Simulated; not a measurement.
**Run report: MoS₂, geometry relaxation (part 1 of 3)**

System: MoS₂ (slab, 12 atoms in the cell).
Method: DFT PBE, scalar-relativistic, plane waves, PAW, spin-polarised.

The structure derives from an entry of the Crystallography Open Database. The input holds or restrains some coordinates. Forces given for the steps count only the free coordinates. It belongs to a series of runs on one base structure; here: clean surface, atoms relaxed.

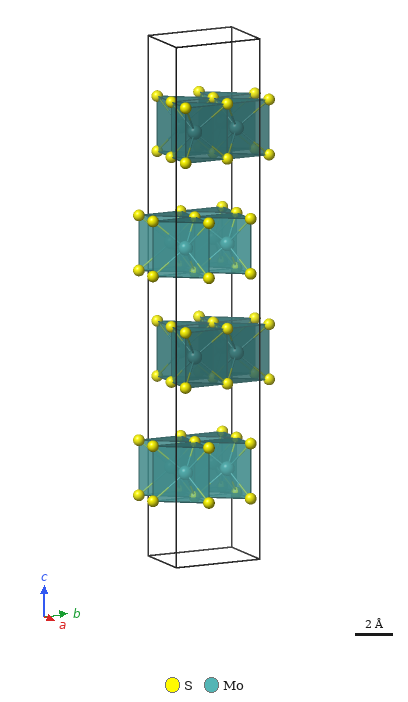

Figure 1. The starting structure (polyhedral view of the 2 × 2 repeat of the cell, with the vacuum cut short, seen slightly off an axis; polyhedra are completed across the faces of the cell). An atom can appear more than once, as a periodic image.

Input:
```yaml
crystal:
  lattice:
    - [3.1610016, 0.0, 0.0]
    - [-1.5805008, 2.73750769, 0.0]
    - [0.0, 0.0, 38.4547751535]
  atoms:
    - { symbol: S, position: [0.33333333, 0.66666667, 0.2210388688] }
    - { symbol: Mo, position: [0.66666667, 0.33333333, 0.2602053312], spin: 1.0 }
    - { symbol: S, position: [0.33333333, 0.66666667, 0.2993717937] }
    - { symbol: S, position: [0.66666667, 0.33333333, 0.3809019847] }
    - { symbol: Mo, position: [0.33333333, 0.66666667, 0.4200684472], spin: 1.0 }
    - { symbol: S, position: [0.66666667, 0.33333333, 0.4592349096] }
    - { symbol: S, position: [0.33333333, 0.66666667, 0.5407650904] }
    - { symbol: Mo, position: [0.66666667, 0.33333333, 0.5799315528], spin: 1.0 }
    - { symbol: S, position: [0.33333333, 0.66666667, 0.6190980153] }
    - { symbol: S, position: [0.66666667, 0.33333333, 0.7006282063] }
    - { symbol: Mo, position: [0.33333333, 0.66666667, 0.7397946688], spin: 1.0 }
    - { symbol: S, position: [0.66666667, 0.33333333, 0.7789611312] }
basis:
  ecutwfc: 420.0
  fft_grid_basis: typed
kpoints:
  mp_grid: { grid: [9, 9, 1] }
hamiltonian:
  xc: pbe
  pseudopotentials: { kind: paw }
scf:
  occupations: { method: gaussian, width: 0.05 }
output:
  forces: true
  eigenvalues: true
  populations: true
efield:
  axis: 3
  dipole_correction: true
  ramp_width: 0.04
magnetization:
  spin_polarized: true
relax:
  adjacent_minimum: "off"
  f_tol: 0.04
  max_steps: 40
  constraints: [{ sites: [0, 1, 2, 3, 4, 5] }]
```

Hardware: 2 threads of Intel Xeon @ 2.50GHz (Skylake/Cascade Lake), 32 GiB of memory available, shared host.

Launched with:
```bash
dft run input.yaml --threads 2 --pin off --max-ram 4423MiB --backend cpu --events-out ev --progress --plain --runs-dir out
```

Log:
```
Engine: dft, x86_64-unknown-linux-gnu
Pseudopotentials: kind: paw
Pseudopotential: S, paw, valence charge 6, recommended cutoff 420 eV (normal), S.paw
Pseudopotential: Mo, paw, valence charge 14, recommended cutoff 420 eV (normal), Mo.paw
Functional definition: PBE
  parameter kappa = 0.804
  parameter beta = 0.06672455060314922
  exchange = pbe_x(kappa = kappa, mu = beta*pi^2/3)
  correlation = pbe_c(beta = beta)
Crystal: 12 atoms, lattice volume = 332.759 Å³
Basis set: ecut = 420 eV, 6417 PW (Γ), exchange–correlation on 48×48×540 points (8 copies of the dense FFT grid, shifted against one another)
Bands: 66, of which v1, the nominal top of the filled ones, is band 52 counted from 1 (51 counted from 0)
Symmetry: 6 space group operations
k-points: 12 of 81 (time reversal used)
Non-local potential: S, projectors of the file, l = 0: 2, l = 1: 2, l = 2: 2
Non-local potential: Mo, projectors of the file, l = 0: 3, l = 1: 2, l = 2: 2, l = 3: 1
PAW form: soft (Blöchl's): semilocal exchange-correlation on the pseudo side does not see the compensation charge
PAW one-centre angular grid: S, 110 points (default); XC on 64 Gauss nodes
PAW one-centre angular grid: Mo, 590 points (default); XC on 64 Gauss nodes
Initial density: superposition of atomic densities (neutral atoms: chi_scale 0, normalization atom)
Starting moments: Σ|m| = 4 μB on 4 of 12 sites
Initial wavefunctions: pseudopotential atomic-orbital guess
Functional: x = pbe(κ = 0.804, μ = 0.2195149727645171), c = pbe(β = 0.06672455060314922)
SCF iter   1: F=—  HF=-27055.236298 eV  |F-HF|=—  |Δ(HF+E_count)|=         —  Δρ=3.96e-2 (↑3.96e-2 ↓2.60e-2)  dr2=1.69e1  dr2_m=5.31e-1  M=0.024 μB ∫|m|=1.738 μB  β_m=0.30  ethr=3.10e-3  p=0.000 e·Å  D=1.55e-13 V/Å  ΔV_dip=-0.00 eV  dr2_dipole=5.59e-7  V_vac-E_F(+/−)=5.59/5.59 eV  ⟨swp⟩=9.2  Hψ=7502  notcnv=0
Mixer restart at iter 1: flushing history
efield: sawtooth ramp at fractional position 0.9800 (placed from the atoms, in the widest stretch of the axis that holds none; the zero of the levels goes with the place), width 0.0400; the density the first Hamiltonian is built on has a dipole p = 0.000 e·Å; the dipole correction subtracts the counter field D = 1.55e-13 V/Å, which shifts the + side's vacuum level by -0.00 eV against the − side's; the planar-averaged density in the ramp window peaks in size at 6.1e-7 e/Å³
preconditioner: auto → Resta (q_TF=auto, 2.248 Å⁻¹)  ε∞=4.9  [insulator: Δε(μ)=0.196 eV  Ē_g=8.763 eV  σ=0.050 eV  W_gap=0.87  n_scr=26 (ndim 8)  ℏωp=17.3 eV  f_vac=0.357  D(μ)=0.58/eV (n_scr^D=6)  ε∞_Penn≈4.9  vacuum switching on, ρ_ref=5.6e-3 e/Å³]
spin=Collinear: Resta preconditioning applied to the charge; magnetization (m = ρ↑ − ρ↓) channel mixes plain (no charge-response kernel on spin).
SCF iter   2: F=—  HF=-27051.754579 eV  |F-HF|=—  |Δ(HF+E_count)|=    3.48e0  Δρ=2.32e-2 (↑2.32e-2 ↓1.52e-2)  dr2=4.31e0  dr2_m=2.77e-1  M=0.014 μB ∫|m|=1.513 μB  β_m=0.30  ethr=3.10e-3  p=0.000 e·Å  D=4.62e-5 V/Å  ΔV_dip=-0.00 eV  dr2_dipole=9.18e-7  V_vac-E_F(+/−)=5.58/5.58 eV  ⟨swp⟩=3.8  Hψ=3593  notcnv=0  defer=137  κ⁻¹=1.0e0(r=1)
SCF iter   3: F=—  HF=-27050.437968 eV  |F-HF|=—  |Δ(HF+E_count)|=    1.32e0  Δρ=8.89e-3 (↑8.48e-3 ↓8.89e-3)  dr2=6.82e-1  dr2_m=8.32e-2  M=0.000 μB ∫|m|=1.090 μB  β_m=0.30  ethr=3.10e-3  p=-0.000 e·Å  D=-6.68e-5 V/Å  ΔV_dip=0.00 eV  dr2_dipole=6.14e-7  V_vac-E_F(+/−)=5.45/5.45 eV  ⟨swp⟩=3.0  Hψ=2882  notcnv=0  defer=137
density mixer auto → msr1: gapped (density of states about μ 0.22 of a free-electron gas's, 26 screened modes)
SCF iter   4: F=—  HF=-27050.781260 eV  |F-HF|=—  |Δ(HF+E_count)|=   3.43e-1  Δρ=3.86e-3 (↑3.86e-3 ↓1.63e-3)  dr2=1.01e-1  dr2_m=1.02e-2  M=0.000 μB ∫|m|=0.473 μB  β_m=0.46  ethr=6.56e-4  p=0.000 e·Å  D=1.29e-4 V/Å  ΔV_dip=-0.00 eV  dr2_dipole=2.27e-6  V_vac-E_F(+/−)=5.06/5.06 eV  ⟨swp⟩=3.0  Hψ=2852  notcnv=0  defer=137
SCF iter   5: F=—  HF=-27050.809846 eV  |F-HF|=—  |Δ(HF+E_count)|=         —  Δρ=1.88e-3 (↑1.63e-3 ↓1.88e-3)  dr2=1.03e-2  dr2_m=7.63e-3  M=0.000 μB ∫|m|=0.196 μB  β_m=0.46  ethr=9.69e-5  p=-0.000 e·Å  D=-6.09e-5 V/Å  ΔV_dip=0.00 eV  dr2_dipole=8.04e-7  V_vac-E_F(+/−)=4.98/4.98 eV  ⟨swp⟩=2.9  Hψ=3295  notcnv=0  defer=137
SCF iter   6: F=—  HF=-27050.812147 eV  |F-HF|=—  |Δ(HF+E_count)|=   2.30e-3  Δρ=1.10e-3 (↑9.88e-4 ↓1.10e-3)  dr2=3.95e-3  dr2_m=2.65e-3  M=0.000 μB ∫|m|=0.127 μB  β_m=0.73  ethr=9.87e-6  p=-0.000 e·Å  D=-5.13e-6 V/Å  ΔV_dip=0.00 eV  dr2_dipole=1.07e-8  V_vac-E_F(+/−)=4.93/4.93 eV  ⟨swp⟩=2.2  Hψ=2294  notcnv=0  defer=137
SCF iter   7: F=—  HF=-27050.815394 eV  |F-HF|=—  |Δ(HF+E_count)|=   3.25e-3  Δρ=1.96e-4 (↑1.96e-4 ↓1.39e-4)  dr2=2.81e-4  dr2_m=4.87e-5  M=0.000 μB ∫|m|=0.017 μB  β_m=0.87  ethr=3.80e-6  p=-0.000 e·Å  D=-8.75e-5 V/Å  ΔV_dip=0.00 eV  dr2_dipole=1.17e-6  V_vac-E_F(+/−)=4.83/4.83 eV  ⟨swp⟩=2.0  Hψ=2448  notcnv=0  defer=137
SCF iter   8: F=—  HF=-27050.815643 eV  |F-HF|=—  |Δ(HF+E_count)|=   2.50e-4  Δρ=6.38e-5 (↑6.38e-5 ↓6.23e-5)  dr2=3.48e-4  dr2_m=7.17e-7  M=0.000 μB ∫|m|=0.002 μB  β_m=0.87  ethr=2.70e-7  p=0.000 e·Å  D=1.28e-4 V/Å  ΔV_dip=-0.00 eV  dr2_dipole=2.94e-6  V_vac-E_F(+/−)=4.83/4.83 eV  ⟨swp⟩=2.6  Hψ=2740  notcnv=0  defer=137
iter 9 did not close the SCF: its close was put off for a magnetic moment that had not settled (scf_convergence_deferred on its scf_iter line)
SCF iter   9: F=-27050.815625 eV  HF=-27050.815631 eV  |F-HF|=5.91e-6  |Δ(HF+E_count)|=   1.25e-5  Δρ=2.78e-5 (↑2.78e-5 ↓1.50e-5)  dr2=1.12e-5  dr2_m=4.84e-7  M=0.000 μB ∫|m|=0.002 μB  β_m=0.89  ethr=3.85e-8  p=-0.000 e·Å  D=-1.68e-5 V/Å  ΔV_dip=0.00 eV  dr2_dipole=5.08e-8  V_vac-E_F(+/−)=4.82/4.81 eV  ⟨swp⟩=12.7  Hψ=8402  notcnv=0
SCF iter  10: F=-27050.815631 eV  HF=-27050.815633 eV  |F-HF|=2.71e-6  |Δ(HF+E_count)|=   2.28e-6  Δρ=1.31e-5 (↑1.31e-5 ↓8.08e-6)  dr2=3.69e-6  dr2_m=4.00e-8  M=0.000 μB ∫|m|=0.001 μB  ethr=1.07e-8  p=0.000 e·Å  D=4.00e-6 V/Å  ΔV_dip=-0.00 eV  dr2_dipole=2.93e-9  V_vac-E_F(+/−)=4.81/4.81 eV  ⟨swp⟩=3.9  Hψ=5258  notcnv=0
WARN: the starting moments were not kept: the SCF closed with an absolute magnetisation of 5.7e-4 μB, where they sum to 4 μB in size (4 sites). That is at most 0.1 of that sum. Measured as dr2_m measures the in/out step, that magnetisation stands 1.0e-8 eV from none, at or under the dr2_threshold of 4.0e-5 eV: it is no larger than a step whose dr2_m would equal this threshold. The system may hold no moment; this SCF shows only that its start led to no more than that. To try another start: raise the starting moments (crystal.atoms[].spin, magnetization.per_species, magnetization.initial_magnetization, or on a non-collinear deck that types none of these the spinor_matrix: blocks that start its atoms; where the total moment is fixed, keep their sum and leave initial_magnetization as it is; typed ones take the place of any that the run laid by itself, positive ones on a crystal's lanthanoids without a Hubbard term where scf.initial_density.shell_occupations: [] is typed) or, if the notice of its spin-set hold's release reads "site moments contracting" or "site moments show no strong build", lengthen the hold (scf.mixing.spin_hold: { on: { confirm: 4 } }). Each may lead to a state that holds a moment. A second SCF, from the converged charge density, with the starting moments and any scf.initial_density.shell_occupations laid on it anew, would have followed, and was not run: the deck does not ask for one (magnetization.retry_lost_moments is false, the default). To let it run, set magnetization.retry_lost_moments: true and run the deck again, where that key's refused combinations let it; where memory then withholds it, that run's warning says so.
SCF 1 converged in 10 iterations: F = -27050.815631 eV  dr2 = 3.69e-6
  greatest PAW one-centre occupation: 0.998 electrons in one spin orbital (limit 2), on the Mo atom at site 7 (counted from 0), in its partial waves of l = 0
relax step   1: F+E_penalty+E_count = -27050.81563057 eV  Δ(F+E_penalty+E_count) = +0.000e0 eV  max|allowed force component| = 1.311e0 eV/Å  Δτ_max = 0.0000 Å  (10 SCF iters, dr2 threshold 4.00e-5 eV, accepted)
Initial density: handed on by an earlier stage of this run
Starting moments: Σ|m| = 4 μB on 4 of 12 sites; this step starts from the density that it was given
Initial wavefunctions: those handed on with the density
iter 1 solved again at ethr=1.07e-4 eV; its pass at ethr=3.10e-3 eV (dr2=1.12e-1 eV) is discarded
SCF iter   1: F=—  HF=-27050.947276 eV  |F-HF|=—  |Δ(HF+E_count)|=         —  Δρ=4.19e-3 (↑4.19e-3 ↓3.48e-3)  dr2=1.05e-1  dr2_m=1.16e-2  M=0.000 μB ∫|m|=0.024 μB  β_m=0.30  ethr=1.07e-4  p=0.000 e·Å  D=3.70e-6 V/Å  ΔV_dip=-0.00 eV  dr2_dipole=2.02e-3  V_vac-E_F(+/−)=4.85/4.85 eV  ⟨swp⟩=2.0  Hψ=6068  notcnv=0  defer=136
efield: sawtooth ramp at fractional position 0.9800 (handed on by an earlier solve), width 0.0400; the density the first Hamiltonian is built on has a dipole p = 0.000 e·Å; the dipole correction subtracts the counter field D = 3.70e-6 V/Å, which shifts the + side's vacuum level by -0.00 eV against the − side's; the planar-averaged density in the ramp window peaks in size at 2.8e-6 e/Å³
preconditioner: auto → Resta (q_TF=auto, 2.248 Å⁻¹)  ε∞=5.6  [insulator: Δε(μ)=0.837 eV  Ē_g=8.022 eV  σ=0.050 eV  W_gap=1.00  n_scr=26 (ndim 8)  ℏωp=17.3 eV  f_vac=0.357  D(μ)=0.00/eV (n_scr^D=0)  ε∞_Penn≈5.6  vacuum switching on, ρ_ref=4.7e-3 e/Å³]
spin=Collinear: Resta preconditioning applied to the charge; magnetization (m = ρ↑ − ρ↓) channel mixes plain (no charge-response kernel on spin).
SCF iter   2: F=—  HF=-27050.950533 eV  |F-HF|=—  |Δ(HF+E_count)|=   3.26e-3  Δρ=3.02e-3 (↑3.02e-3 ↓2.51e-3)  dr2=4.99e-2  dr2_m=6.07e-3  M=0.000 μB ∫|m|=0.020 μB  β_m=0.30  ethr=1.01e-4  p=-0.004 e·Å  D=-2.30e-3 V/Å  ΔV_dip=0.09 eV  dr2_dipole=6.10e-5  V_vac-E_F(+/−)=4.93/4.84 eV  ⟨swp⟩=1.8  Hψ=1743  notcnv=0  defer=136  κ⁻¹=1.0e0(r=1)
density mixer auto → broyden: gapped, where msr1 would fit the directions that read negative (density of states about μ 0.18 of a free-electron gas's, 26 screened modes)
SCF iter   3: F=—  HF=-27050.959411 eV  |F-HF|=—  |Δ(HF+E_count)|=   8.88e-3  Δρ=1.31e-3 (↑1.31e-3 ↓1.21e-3)  dr2=1.09e-2  dr2_m=1.29e-3  M=0.000 μB ∫|m|=0.010 μB  β_m=0.30  ethr=4.80e-5  p=-0.005 e·Å  D=-2.82e-3 V/Å  ΔV_dip=0.11 eV  dr2_dipole=8.39e-5  V_vac-E_F(+/−)=4.95/4.84 eV  ⟨swp⟩=2.1  Hψ=2576  notcnv=0  defer=136  κ⁻¹=9.3e-2(r=2)
SCF iter   4: F=—  HF=-27050.961850 eV  |F-HF|=—  |Δ(HF+E_count)|=   2.44e-3  Δρ=3.38e-4 (↑2.87e-4 ↓3.38e-4)  dr2=9.85e-4  dr2_m=2.90e-5  M=0.000 μB ∫|m|=0.003 μB  β_m=0.30  ethr=1.04e-5  p=-0.003 e·Å  D=-1.51e-3 V/Å  ΔV_dip=0.06 eV  dr2_dipole=2.98e-6  V_vac-E_F(+/−)=4.90/4.84 eV  ⟨swp⟩=2.0  Hψ=2638  notcnv=0  defer=136  κ⁻¹=3.4e-3(r=3)
SCF iter   5: F=—  HF=-27050.961651 eV  |F-HF|=—  |Δ(HF+E_count)|=   1.99e-4  Δρ=1.57e-4 (↑1.57e-4 ↓1.24e-4)  dr2=3.05e-4  dr2_m=6.96e-6  M=0.000 μB ∫|m|=0.001 μB  β_m=0.30  ethr=9.47e-7  p=-0.003 e·Å  D=-1.51e-3 V/Å  ΔV_dip=0.06 eV  dr2_dipole=1.96e-5  V_vac-E_F(+/−)=4.90/4.84 eV  ⟨swp⟩=2.2  Hψ=2534  notcnv=0  defer=136  κ⁻¹=1.7e-3(r=4)
SCF iter   6: F=—  HF=-27050.961725 eV  |F-HF|=—  |Δ(HF+E_count)|=   7.40e-5  Δρ=8.90e-5 (↑8.90e-5 ↓7.69e-5)  dr2=1.24e-4  dr2_m=1.68e-6  M=0.000 μB ∫|m|=0.001 μB  β_m=0.30  ethr=2.94e-7  p=-0.002 e·Å  D=-1.28e-3 V/Å  ΔV_dip=0.05 eV  dr2_dipole=5.06e-6  V_vac-E_F(+/−)=4.89/4.84 eV  ⟨swp⟩=2.0  Hψ=1942  notcnv=0  defer=136  κ⁻¹=1.4e-4(r=5)
SCF iter   7: F=—  HF=-27050.961800 eV  |F-HF|=—  |Δ(HF+E_count)|=   7.53e-5  Δρ=3.18e-5 (↑2.72e-5 ↓3.18e-5)  dr2=2.34e-5  dr2_m=2.41e-7  M=0.000 μB ∫|m|=0.000 μB  β_m=0.30  ethr=1.19e-7  p=-0.002 e·Å  D=-8.99e-4 V/Å  ΔV_dip=0.03 eV  dr2_dipole=9.98e-7  V_vac-E_F(+/−)=4.87/4.84 eV  ⟨swp⟩=2.0  Hψ=2668  notcnv=0  defer=136  κ⁻¹=6.5e-6(r=6)
SCF iter   8: F=-27050.961774 eV  HF=-27050.961802 eV  |F-HF|=2.77e-5  |Δ(HF+E_count)|=   1.86e-6  Δρ=2.90e-5 (↑2.89e-5 ↓2.90e-5)  dr2=2.97e-5  dr2_m=4.25e-9  M=0.000 μB ∫|m|=0.000 μB  ethr=2.25e-8  p=-0.001 e·Å  D=-5.61e-4 V/Å  ΔV_dip=0.02 eV  dr2_dipole=5.86e-7  V_vac-E_F(+/−)=4.86/4.84 eV  ⟨swp⟩=10.4  Hψ=7672  notcnv=0
the starting moments were not kept: the SCF closed with an absolute magnetisation of 3.3e-5 μB, where they sum to 4 μB in size (4 sites). That is at most 0.1 of that sum. Measured as dr2_m measures the in/out step, that magnetisation stands 1.3e-10 eV from none, at or under the dr2_threshold of 1.0e-4 eV: it is no larger than a step whose dr2_m would equal this threshold.
SCF 2 converged in 8 iterations: F = -27050.961774 eV  dr2 = 2.97e-5
  greatest PAW one-centre occupation: 0.998 electrons in one spin orbital (limit 2), on the Mo atom at site 4 (counted from 0), in its partial waves of l = 0
relax step   2: F+E_penalty+E_count = -27050.96177436 eV  Δ(F+E_penalty+E_count) = -1.461e-1 eV  max|allowed force component| = 4.003e-1 eV/Å  Δτ_max = 0.1932 Å  (8 SCF iters, dr2 threshold 1.00e-4 eV, accepted)
[... from here on the SCF iterations and repeated set-up lines of each step are left out, up to the last step ...]
SCF 3 converged in 10 iterations: F = -27050.993384 eV  dr2 = 7.17e-7
```

The PBE relaxation behind this (12 atoms in its input) took 5.7 min of wall time on 2 threads of Intel Xeon Platinum 8259CL (Skylake/Cascade Lake). The machine was shared, so the time is rough. The program was a development build.
